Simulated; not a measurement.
# ScAl2: what a guessed cell relaxes into, part 3 of 3

The task: take a trial cell of ScAl2 to zero force and stress, then test the end with a random kick.

DFT PBE, scalar-relativistic, plane waves, PAW.

## (7) Kicked and relaxed without symmetry

Atoms are moved at random (σ = 0.05 Å a coordinate) and the cell is strained at random (σ = 1.5 % a component).

Contents of input.yaml:

```yaml
crystal:
  lattice:
    - [0.1187821597, 3.859870365, 3.85549913]
    - [3.843033103, 3.8434639286, 0.1351885961]
    - [-3.8139017715, 7.5226079296, -3.7771484893]
  atoms:
    - { symbol: Sc, position: [0.0149646948, -0.0035590375, 1.0047482032] }
    - { symbol: Sc, position: [0.502784175, 0.4878664998, 0.5020315099] }
    - { symbol: Sc, position: [0.3700154756, 0.3601318081, 0.8699894337] }
    - { symbol: Sc, position: [0.8698547106, 0.8874887147, 0.3793746623] }
    - { symbol: Al, position: [0.9396712604, 0.9471328839, 0.6822804965] }
    - { symbol: Al, position: [0.4333206595, 0.4259465783, 0.1827138363] }
    - { symbol: Al, position: [0.4333468426, 0.9489360616, 0.6837961207] }
    - { symbol: Al, position: [0.9273388642, 0.4339454702, 0.1902026056] }
    - { symbol: Al, position: [0.6939329382, 0.6984807015, 0.9316413215] }
    - { symbol: Al, position: [0.1873355165, 0.1807026975, 0.4379591354] }
    - { symbol: Al, position: [0.9359007072, 0.4547318844, 0.6926428941] }
    - { symbol: Al, position: [0.4415341554, 0.9281957375, 0.1926197809] }
basis:
  ecutwfc: 420
kpoints:
  mp_grid: { grid: [6, 6, 6] }
hamiltonian:
  xc: pbe
scf:
  occupations: { method: gaussian, width: 0.2 }
  lower_state_search: "off"
output:
  forces: true
  stress: true
  eigenvalues: true
relax:
  adjacent_minimum: "off"
  f_tol: 0.025
  max_steps: 60
  cell: { stress_tol: 0.25 }
```

The run is started by

```console
$ dft run input.yaml --threads 1 --pin off --max-ram 2560MiB --backend cpu --events-out ev --progress --plain --runs-dir out
```

What it wrote:

```text
Warning: RAYON_NUM_THREADS=1 ignored (pool sized by the plan → 1); use --threads N
Engine: dft, x86_64-unknown-linux-gnu
Pseudopotentials: kind: paw
Pseudopotential: Sc, paw, valence charge 11, recommended cutoff 420 eV (normal), Sc.paw
Pseudopotential: Al, paw, valence charge 3, recommended cutoff 420 eV (normal), Al.paw
Functional definition: PBE
  parameter kappa = 0.804
  parameter beta = 0.06672455060314922
  exchange = pbe_x(kappa = kappa, mu = beta*pi^2/3)
  correlation = pbe_c(beta = beta)
Crystal: 12 atoms, lattice volume = 220.171 Å³
Basis set: ecut = 420 eV, 4305 PW (Γ), exchange–correlation on 80×80×128 points (8 copies of the dense FFT grid, shifted against one another)
Bands: 46, of which v1, the nominal top of the filled ones, is band 34 counted from 1 (33 counted from 0)
Symmetry: 1 space group operations
Space group: P1 (ITA 1), of the structure as read, at distance tolerance 6.0e-5 Å
k-points: 112 of 216 (time reversal used)
Non-local potential: Sc, projectors of the file, l = 0: 3, l = 1: 2, l = 2: 3, l = 3: 1
Non-local potential: Al, projectors of the file, l = 0: 2, l = 1: 2, l = 2: 1
PAW form: soft (Blöchl's): semilocal exchange-correlation on the pseudo side does not see the compensation charge
PAW one-centre angular grid: Sc, 590 points (default); XC on 64 Gauss nodes
PAW one-centre angular grid: Al, 110 points (default); XC on 64 Gauss nodes
Initial density: superposition of atomic densities (neutral atoms: chi_scale 0, normalization atom), corrected by the library's trained network
Initial wavefunctions: pseudopotential atomic-orbital guess
Functional: x = pbe(κ = 0.804, μ = 0.2195149727645171), c = pbe(β = 0.06672455060314922)
SCF iter   1: F=—  HF=-12848.792956 eV  |F-HF|=—  |Δ(HF+E_count)|=         —  Δρ=1.89e-3  dr2=1.65e-2  ethr=1.77e-3  ⟨swp⟩=6.7  Hψ=24063  notcnv=0
preconditioner: auto → Kerker (q_TF=auto, 2.243 Å⁻¹)  [metal: Δε(μ)=0.020 eV  Ē_g=4.958 eV  σ=0.200 eV  W_gap=0.06  n_scr=36 (ndim 8)  ℏωp=15.0 eV  f_vac=0.000  D(μ)=6.60/eV (n_scr^D=42)]
SCF iter   2: F=—  HF=-12848.794175 eV  |F-HF|=—  |Δ(HF+E_count)|=   1.22e-3  Δρ=1.03e-3  dr2=5.02e-3  ethr=2.42e-5  ⟨swp⟩=2.0  Hψ=6510  notcnv=0
SCF iter   3: F=—  HF=-12848.793572 eV  |F-HF|=—  |Δ(HF+E_count)|=   6.02e-4  Δρ=2.94e-4  dr2=2.85e-4  ethr=7.38e-6  ⟨swp⟩=2.0  Hψ=6436  notcnv=0
SCF iter   4: F=—  HF=-12848.793532 eV  |F-HF|=—  |Δ(HF+E_count)|=   4.08e-5  Δρ=9.24e-5  dr2=2.35e-5  ethr=4.19e-7  ⟨swp⟩=2.9  Hψ=9449  notcnv=0
SCF iter   5: F=—  HF=-12848.793596 eV  |F-HF|=—  |Δ(HF+E_count)|=   6.42e-5  Δρ=3.09e-5  dr2=2.35e-6  ethr=3.45e-8  ⟨swp⟩=2.9  Hψ=8269  notcnv=0
SCF iter   6: F=-12848.793595 eV  HF=-12848.793595 eV  |F-HF|=1.75e-8  |Δ(HF+E_count)|=   2.68e-7  Δρ=5.81e-6  dr2=7.92e-8  ethr=1.47e-10  ⟨swp⟩=9.5  Hψ=23215  notcnv=0
SCF 1 converged in 6 iterations: F = -12848.793595 eV  dr2 = 7.92e-8
relax step   1: F+E_penalty+E_count = -12848.79359545 eV  Δ(F+E_penalty+E_count) = +0.000e0 eV  max|allowed force component| = 8.215e-1 eV/Å  Δτ_max = 0.0000 Å  P = -0.001 GPa  Ω = 220.171 Å³  (6 SCF iters, dr2 threshold 1.00e-7 eV, accepted)
Crystal: 12 atoms, lattice volume = 216.187 Å³
Basis set: ecut = 420 eV, 4209 PW (Γ), exchange–correlation on 80×80×128 points (8 copies of the dense FFT grid, shifted against one another)
Initial density: handed on by an earlier stage of this run
Initial wavefunctions: those handed on with the density
iter 1 solved again at ethr=1.43e-3 eV; its pass at ethr=3.10e-3 eV (dr2=9.72e-1 eV) is discarded
SCF iter   1: F=—  HF=-12849.223846 eV  |F-HF|=—  |Δ(HF+E_count)|=         —  Δρ=9.66e-3  dr2=9.82e-1  ethr=1.43e-3  ⟨swp⟩=1.0  Hψ=29495  notcnv=0
preconditioner: auto → Kerker (q_TF=auto, 2.250 Å⁻¹)  [metal: Δε(μ)=0.026 eV  Ē_g=4.999 eV  σ=0.200 eV  W_gap=0.07  n_scr=36 (ndim 8)  ℏωp=15.2 eV  f_vac=0.000  D(μ)=6.49/eV (n_scr^D=36)]
SCF iter   2: F=—  HF=-12849.116139 eV  |F-HF|=—  |Δ(HF+E_count)|=   1.08e-1  Δρ=5.56e-3  dr2=3.17e-1  ethr=1.43e-3  ⟨swp⟩=1.0  Hψ=5152  notcnv=0
SCF iter   3: F=—  HF=-12849.053875 eV  |F-HF|=—  |Δ(HF+E_count)|=   6.23e-2  Δρ=7.19e-4  dr2=3.16e-3  ethr=4.66e-4  ⟨swp⟩=2.0  Hψ=6250  notcnv=0
SCF iter   4: F=—  HF=-12849.053505 eV  |F-HF|=—  |Δ(HF+E_count)|=   3.70e-4  Δρ=1.87e-4  dr2=1.24e-4  ethr=4.65e-6  ⟨swp⟩=2.1  Hψ=7087  notcnv=0
SCF iter   5: F=—  HF=-12849.053614 eV  |F-HF|=—  |Δ(HF+E_count)|=   1.10e-4  Δρ=5.95e-5  dr2=8.94e-6  ethr=1.82e-7  ⟨swp⟩=2.0  Hψ=8316  notcnv=0
SCF iter   6: F=-12849.053613 eV  HF=-12849.053613 eV  |F-HF|=1.49e-7  |Δ(HF+E_count)|=   1.31e-6  Δρ=9.81e-6  dr2=2.60e-7  ethr=1.76e-9  ⟨swp⟩=10.0  Hψ=23217  notcnv=0
SCF 2 converged in 6 iterations: F = -12849.053613 eV  dr2 = 2.60e-7
relax step   2: F+E_penalty+E_count = -12849.05361297 eV  Δ(F+E_penalty+E_count) = -2.600e-1 eV  max|allowed force component| = 5.340e-1 eV/Å  Δτ_max = 0.1893 Å  P = +1.094 GPa  Ω = 216.187 Å³  energy of the carried Pulay correction = +1.227e-3 eV  (6 SCF iters, dr2 threshold 1.20e-6 eV, accepted)
Crystal: 12 atoms, lattice volume = 218.452 Å³
Basis set: ecut = 420 eV, 4247 PW (Γ), exchange–correlation on 80×80×128 points (8 copies of the dense FFT grid, shifted against one another)
iter 1 solved again at ethr=3.03e-4 eV; its pass at ethr=3.10e-3 eV (dr2=2.06e-1 eV) is discarded
SCF iter   1: F=—  HF=-12849.189606 eV  |F-HF|=—  |Δ(HF+E_count)|=         —  Δρ=4.28e-3  dr2=2.18e-1  ethr=3.03e-4  ⟨swp⟩=1.0  Hψ=25567  notcnv=0
preconditioner: auto → Kerker (q_TF=auto, 2.246 Å⁻¹)  [metal: Δε(μ)=0.014 eV  Ē_g=4.974 eV  σ=0.200 eV  W_gap=0.04  n_scr=36 (ndim 8)  ℏωp=15.1 eV  f_vac=0.000  D(μ)=6.56/eV (n_scr^D=36)]
SCF iter   2: F=—  HF=-12849.168215 eV  |F-HF|=—  |Δ(HF+E_count)|=   2.14e-2  Δρ=2.37e-3  dr2=6.51e-2  ethr=3.03e-4  ⟨swp⟩=1.0  Hψ=5152  notcnv=0
SCF iter   3: F=—  HF=-12849.156635 eV  |F-HF|=—  |Δ(HF+E_count)|=   1.16e-2  Δρ=3.41e-4  dr2=8.41e-4  ethr=9.57e-5  ⟨swp⟩=2.0  Hψ=6019  notcnv=0
SCF iter   4: F=—  HF=-12849.156652 eV  |F-HF|=—  |Δ(HF+E_count)|=   1.72e-5  Δρ=7.47e-5  dr2=2.20e-5  ethr=1.24e-6  ⟨swp⟩=2.1  Hψ=7117  notcnv=0
SCF iter   5: F=—  HF=-12849.156649 eV  |F-HF|=—  |Δ(HF+E_count)|=   2.62e-6  Δρ=2.51e-5  dr2=1.69e-6  ethr=3.24e-8  ⟨swp⟩=2.0  Hψ=8579  notcnv=0
SCF iter   6: F=-12849.156649 eV  HF=-12849.156649 eV  |F-HF|=3.26e-8  |Δ(HF+E_count)|=   2.17e-7  Δρ=4.42e-6  dr2=5.70e-8  ethr=1.76e-9  ⟨swp⟩=9.4  Hψ=21140  notcnv=0
SCF 3 converged in 6 iterations: F = -12849.156649 eV  dr2 = 5.70e-8
relax step   3: F+E_penalty+E_count = -12849.15664891 eV  Δ(F+E_penalty+E_count) = -1.030e-1 eV  max|allowed force component| = 1.563e-2 eV/Å  Δτ_max = 0.0943 Å  P = -0.025 GPa  Ω = 218.452 Å³  energy of the carried Pulay correction = +5.267e-4 eV  (6 SCF iters, dr2 threshold 1.20e-6 eV, accepted)
Basis set: ecut = 420 eV, 4247 PW (Γ), exchange–correlation on 72×72×128 points (8 copies of the dense FFT grid, shifted against one another)
Initial wavefunctions: pseudopotential atomic-orbital guess (no wavefunctions were taken with the density)
iter 1 solved again at ethr=6.38e-7 eV; its pass at ethr=3.10e-3 eV (dr2=4.34e-4 eV) is discarded
SCF iter   1: F=—  HF=-12849.156528 eV  |F-HF|=—  |Δ(HF+E_count)|=         —  Δρ=3.91e-5  dr2=3.97e-7  ethr=6.38e-7  ⟨swp⟩=3.1  Hψ=36051  notcnv=0
eigensolver tolerance schedule: the retry pair's looser diagonalisation over-reported the residual by 1092.85 of it (diagonalisation noise at 0.29 of the residual, at the tolerance the schedule requests for it); recorded, not acted on — ethr = c·dr2/N_el stays at c = 1.0e-1
preconditioner: auto → Kerker (q_TF=auto, 2.246 Å⁻¹)  [metal: Δε(μ)=0.070 eV  Ē_g=4.974 eV  σ=0.200 eV  W_gap=0.19  n_scr=36 (ndim 8)  ℏωp=15.1 eV  f_vac=0.000  D(μ)=6.53/eV (n_scr^D=36)]
SCF iter   2: F=—  HF=-12849.156650 eV  |F-HF|=—  |Δ(HF+E_count)|=   1.23e-4  Δρ=2.03e-5  dr2=1.16e-7  ethr=5.83e-10  ⟨swp⟩=2.1  Hψ=7381  notcnv=0
SCF iter   3: F=—  HF=-12849.156651 eV  |F-HF|=—  |Δ(HF+E_count)|=   6.34e-7  Δρ=1.80e-6  dr2=4.35e-9  ethr=1.70e-10  ⟨swp⟩=2.0  Hψ=7224  notcnv=0
iter 4 did not close the SCF: its close was put off for the readings that it lacked (scf_convergence_deferred on its scf_iter line)
SCF iter   4: F=-12849.156651 eV  HF=-12849.156651 eV  |F-HF|=6.55e-11  |Δ(HF+E_count)|=   2.35e-9  Δρ=4.38e-7  dr2=4.29e-10  ethr=6.40e-12  ⟨swp⟩=3.0  Hψ=9010  notcnv=0
iter 5 did not close the SCF: its close was put off for the readings that it lacked (scf_convergence_deferred on its scf_iter line)
SCF iter   5: F=-12849.156651 eV  HF=-12849.156651 eV  |F-HF|=7.28e-12  |Δ(HF+E_count)|=  2.91e-11  Δρ=1.15e-7  dr2=3.26e-11  ethr=1.00e-12  ⟨swp⟩=1.0  Hψ=5152  notcnv=0
SCF iter   6: F=-12849.156651 eV  HF=-12849.156651 eV  |F-HF|=3.64e-12  |Δ(HF+E_count)|=  7.28e-12  Δρ=1.89e-8  dr2=9.61e-13  ethr=1.00e-12  ⟨swp⟩=3.2  Hψ=12604  notcnv=0
SCF 4 converged in 6 iterations: F = -12849.156651 eV  dr2 = 9.61e-13
relax step   4: F+E_penalty+E_count = -12849.15665109 eV  Δ(F+E_penalty+E_count) = -2.174e-6 eV  max|allowed force component| = 1.564e-2 eV/Å  Δτ_max = 0.0000 Å  P = -0.026 GPa  Ω = 218.452 Å³  stress off target by 4.62e-2 GPa  SCF on the basis re-selected at this cell (its energy is not comparable with the rows above)  (6 SCF iters)
basis re-selected at this cell: Δ(F+E_penalty+E_count) = -2.174e-6 eV, ΔP = -0.001 GPa vs the last step (what re-selecting the basis moved, of the pressure what is left beyond the Pulay correction that the steps carried, after the strain that the cell walked since its last selection, with what the two solves' SCF thresholds leave and, on support functions, any second-order correction that the steps lacked; it is no measure of the basis error at this ecutwfc). The dense FFT grid was sized anew with the basis: this SCF ran on 36×36×64 points, the steps before it on 40×40×64, so part of this shift can come from that change (see relax.cell in the input reference). This SCF's stress stands 4.62e-2 GPa from its target on what of the cell is left free (relax.cell.stress_tol is 2.50e-1 GPa) and its largest allowed force component is 1.56e-2 eV/Å (relax.f_tol is 2.50e-2 eV/Å): within both
SCF converged after 6 iterations
Free energy (F): -12849.156651 eV
Harris-Foulkes:  -12849.156651 eV  (|F-HF|=3.64e-12)
Internal energy: -12849.025960 eV  (E = F + TS)
E sigma→0 (E₀):  -12849.091305 eV
Entropy (-TS):   -0.130692 eV (-10.891 meV/atom)
Fermi energy:    8.913136 eV
--- Per-component energies (eV) ---
  E_band       = -584.694863
  E_kinetic    = 1231.423580
  E_local      = -3921.286180  (includes V_loc(G=0)·N_el)
  E_nonlocal   = 414.423769
  E_hartree    = 1469.160018
  E_xc         = -738.304531
  E_vxc        = -752.386020  (∫ρ·V_xc dr)
  E_paw        = -7562.487994  (= ΣΔE_a)
  E_vpaw       = -495.190123  (= ΣTr[D̂ρ^β])
  E_aug_tail   = 0.000025  (compensation charges beyond the density's cutoff)
  E_ewald      = -3741.954648
  E_smearing   = -0.130692  (= −TS)
  E_closure    = -0.000000  (closes the sum)
  Σ components = -12849.156651   (vs F -12849.156651, Δ=0.00e0)
--- Forces (eV/Å), atoms counted from 1 ---
  atom   1  Sc     0.00675803    -0.00149767     0.00016673
  atom   2  Sc    -0.01377184     0.00386440     0.00375731
  atom   3  Sc    -0.00787465    -0.00890349    -0.00898998
  atom   4  Sc     0.00541736     0.00818352     0.00379072
  atom   5  Al    -0.00475692    -0.00710781    -0.00066938
  atom   6  Al    -0.00870362     0.00543798    -0.00488749
  atom   7  Al    -0.00511877     0.00297300     0.00360055
  atom   8  Al    -0.00037468    -0.00499487    -0.00152281
  atom   9  Al     0.01156450     0.00208863    -0.00548095
  atom  10  Al     0.00130992    -0.00058310     0.01041704
  atom  11  Al     0.01563566     0.00239268    -0.00253868
  atom  12  Al    -0.00008475    -0.00185333     0.00235699
  max |Σ_I F_I| component: 2.32e-7 eV/Å
--- Stress (GPa, compression-positive) ---
       -0.024082       0.007445      -0.018425
        0.007445      -0.030898      -0.015729
       -0.018425      -0.015729      -0.023842
  P = ⅓ Tr σ = -0.0263 GPa (-0.263 kbar)
--- Band table (eV; the first three rows and the last of 112) ---
  k-point 0: bands = ["-40.4976", "-40.4883", "-40.4698", "-40.4606", "-19.1840", "-19.1838", "-19.1722", "-19.1719", "-19.1715", "-19.1710", "-19.0723", "-19.0693", "-19.0692", "-19.0691", "-19.0578", "-19.0576", "-0.7117", "0.5570", "1.9053", "4.9558", "5.2624", "5.2855", "5.2872", "6.3992", "6.4016", "6.4108", "6.4741", "6.4763", "6.4791", "7.0445", "7.0466", "7.2292", "7.2294", "8.5639", "8.7711", "8.7724", "9.2448", "10.5383", "10.5404", "10.8277", "10.9767", "10.9774", "10.9798", "11.4504", "11.6372", "11.6373"]
  k-point 1: bands = ["-40.4971", "-40.4892", "-40.4689", "-40.4610", "-19.1833", "-19.1831", "-19.1730", "-19.1728", "-19.1714", "-19.1710", "-19.0722", "-19.0694", "-19.0684", "-19.0682", "-19.0585", "-19.0583", "-0.6611", "0.3774", "2.1614", "4.6993", "5.2823", "5.3227", "5.3244", "5.9748", "6.1429", "6.1451", "6.6565", "6.6586", "7.0232", "7.0253", "7.0790", "7.3616", "7.3623", "8.6292", "8.6723", "8.6737", "9.4552", "10.5406", "10.6333", "10.6351", "10.8480", "10.9855", "10.9861", "11.3709", "11.6162", "11.6164"]
  k-point 2: bands = ["-40.4958", "-40.4913", "-40.4668", "-40.4624", "-19.1813", "-19.1811", "-19.1753", "-19.1751", "-19.1713", "-19.1710", "-19.0717", "-19.0701", "-19.0662", "-19.0660", "-19.0604", "-19.0602", "-0.5116", "0.0430", "2.7217", "4.0981", "5.3485", "5.4333", "5.4351", "5.6758", "5.8562", "5.8582", "6.7846", "6.7865", "6.9648", "6.9667", "7.6837", "7.6850", "7.7721", "8.4144", "8.4160", "8.7123", "9.9258", "10.0434", "10.5215", "10.8599", "10.8607", "11.0181", "11.0185", "11.1176", "11.4431", "11.4446"]
  k-point 111: bands = ["-40.4858", "-40.4854", "-40.4728", "-40.4722", "-19.1949", "-19.1943", "-19.1906", "-19.1901", "-19.1467", "-19.1461", "-19.0970", "-19.0968", "-19.0519", "-19.0511", "-19.0479", "-19.0478", "0.7170", "0.7180", "2.0978", "2.0997", "3.9538", "3.9556", "4.9909", "4.9912", "5.8971", "5.8977", "7.1638", "7.1658", "7.8268", "7.8279", "7.9486", "7.9489", "8.9341", "8.9358", "9.4031", "9.4061", "10.1605", "10.1613", "10.1742", "10.1789", "10.4735", "10.4777", "11.0386", "11.0404", "11.5460", "11.5487"]
--- Relaxed structure (3 steps of the walk, 3 accepted, 1 SCFs on fresh bases) ---
  F+E_penalty+E_count = -12849.15665109 eV   max|allowed force component| = 1.564e-2 eV/Å   (the final SCF, on the basis selected at the relaxed cell)
  cell:  # Å, volume = 218.4519 Å³
    - [0.00023809361871275636, 3.7960555743331166, 3.7958476015790024]
    - [3.795130907920428, 3.7953489753864624, 0.0009659191185713567]
    - [-3.7906901011867076, 7.585091329105814, -3.7892248765654335]
  atoms:
    - { symbol: Sc, position: [0.0003273607375523513, -0.00017043591695534155, 0.9998804499866931] }
    - { symbol: Sc, position: [0.4995648048402819, 0.5005996241667776, 0.4996334214892415] }
    - { symbol: Sc, position: [0.3754338737448588, 0.37507088957151286, 0.8751173874197216] }
    - { symbol: Sc, position: [0.8745661046485611, 0.8748124769703889, 0.37521734394078354] }
    - { symbol: Al, position: [0.9374943703529466, 0.9375689764375045, 0.6875607408913286] }
    - { symbol: Al, position: [0.43744491430740207, 0.437619583022495, 0.1872946102484755] }
    - { symbol: Al, position: [0.43760129172019446, 0.9375076367522672, 0.6874440686162757] }
    - { symbol: Al, position: [0.9374502536403986, 0.4376094577263182, 0.18755999875035487] }
    - { symbol: Al, position: [0.688000209731409, 0.6869927547626614, 0.9375157943034068] }
    - { symbol: Al, position: [0.18702392024937398, 0.18773912192576894, 0.4375646790452557] }
    - { symbol: Al, position: [0.9377201698709168, 0.4370951785810842, 0.6876891425435898] }
    - { symbol: Al, position: [0.43737272615610334, 0.937554736000177, 0.1875223628648735] }
```

Run time: 3.4 min. Hardware: 1 thread of Intel Xeon 6975P-C (Granite Rapids), shared host; peak memory 1.1 GiB.

The steps of the relaxation:

```
step  energy from step 1 (eV/cell)  largest force component (eV/Å)  pressure (GPa)  volume (Å³)
   1                        0.0000                          0.8215            0.00       220.17
   2                       -0.2600                          0.5340            1.09       216.19
   3                       -0.3631                          0.0156           -0.03       218.45
   4                       -0.3631                          0.0156           -0.03       218.45
```

Step 1 is the start. Step 4 repeats the geometry before it on a plane-wave basis chosen anew for that cell, so its energy need not be comparable with the rows above.

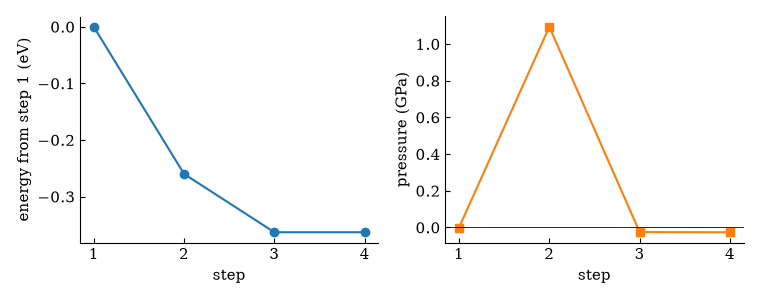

Energy and pressure along the relaxation.

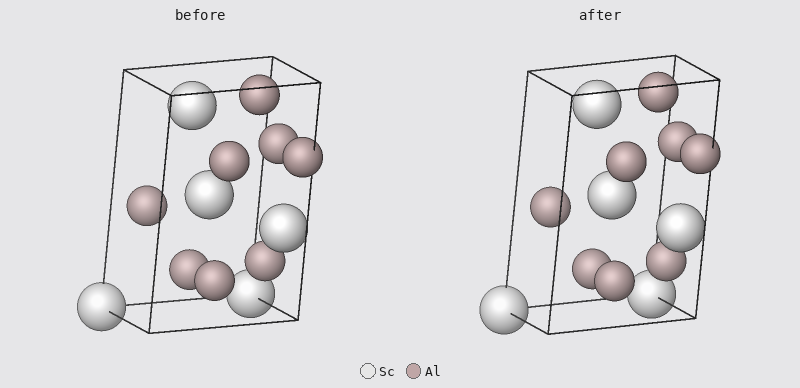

The structure before (left) and after (right) the relaxation, drawn at the same scale.

|  | before | after | change |
| --- | --- | --- | --- |
| a (Å) | 5.457 | 5.368 | -1.6 % |
| b (Å) | 5.437 | 5.367 | -1.3 % |
| c (Å) | 9.241 | 9.288 | +0.5 % |
| α (°) | 74.12 | 73.21 | -1.2 % |
| β (°) | 73.86 | 73.20 | -0.9 % |
| γ (°) | 57.79 | 59.99 | +3.8 % |
| volume (Å³/atom) | 18.35 | 18.20 | -0.8 % |
| shortest distance (Å) | 2.548 | 2.680 | +5.2 % |
| space group (0.01 Å) | P1 | Fd-3m | changed |

Change from the reference: 0.0 meV/atom, +0.0 % in volume. At a tolerance of 0.1 Å, which suits this loose relaxation, its space group is Fd-3m.

## (8) Summary of results

What follows sums up all 3 parts. Changes of volume or cell count from the first structure of part 1.

```
                              quantity                                                                      value
symmetry at the end (tolerance 0.05 Å)                                                space group Fd-3m (No. 227)
                     conventional cell  a = 7.587 Å, b = 7.587 Å, c = 7.587 Å, α = 90.00°, β = 90.00°, γ = 90.00°
                                volume                                                              18.20 Å³/atom
              energy over the elements                                                              -0.48 eV/atom
                       gap on the mesh                                                               none (metal)
```

**Reading.** The space group Fd-3m (No. 227) is kept, and the volume per atom grows by 1.3 % from the first guess. A negative formation energy is needed for stability but isn't enough; other structures and compounds were not set against it here. It survived the kick, though modes of other wave vectors, which need another repeat, weren't probed. Other magnetic orders were not searched.
